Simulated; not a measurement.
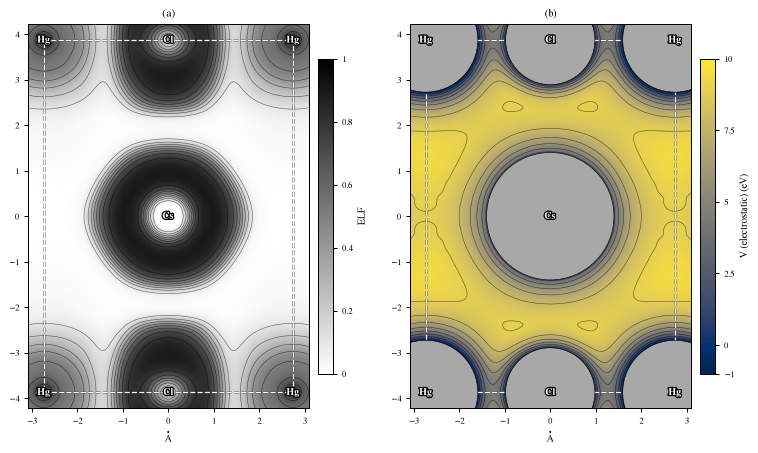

Figure. CsHgCl3. (a) electron localisation function; (b) electrostatic potential energy of an electron on the (011̄) plane of the conventional cell. Grey discs cover the atomic cores in the potential map.

Space group Pm-3m.

Method: Kohn-Sham DFT of a periodic cell, PBE, built-in PAW.

Core electrons are frozen (PAW), and the valence fields are smoothed inside the atomic spheres.

Question: Interpret the plot.

Answer: The plane passes through Hg, Cs and Cl nuclei. Hg–Cl (2.74 Å): the ELF peaks at about 0.80 in the valence shell of Cl, 0.8 Å from its nucleus, and drops to about 0.15 between the two atoms. Cs–Cl (3.87 Å): the ELF is about 0 at the midpoint: no shared electron pair shows on this line. The features right at Hg and Cs lie inside the PAW spheres, where the map follows smoothed inner orbitals and isn't to be read closely. Outside the cores the potential energy rises away from the atoms and is highest about 2.0 Å from the nearest atoms; its zero is arbitrary.

Time and hardware: the PBE single point behind this (5 atoms in its input) took 2.5 s of wall time on 2 threads of Intel Xeon at 2.7 GHz, with a peak memory of 0.47 GiB. The host was shared with other jobs. The program was a development build.
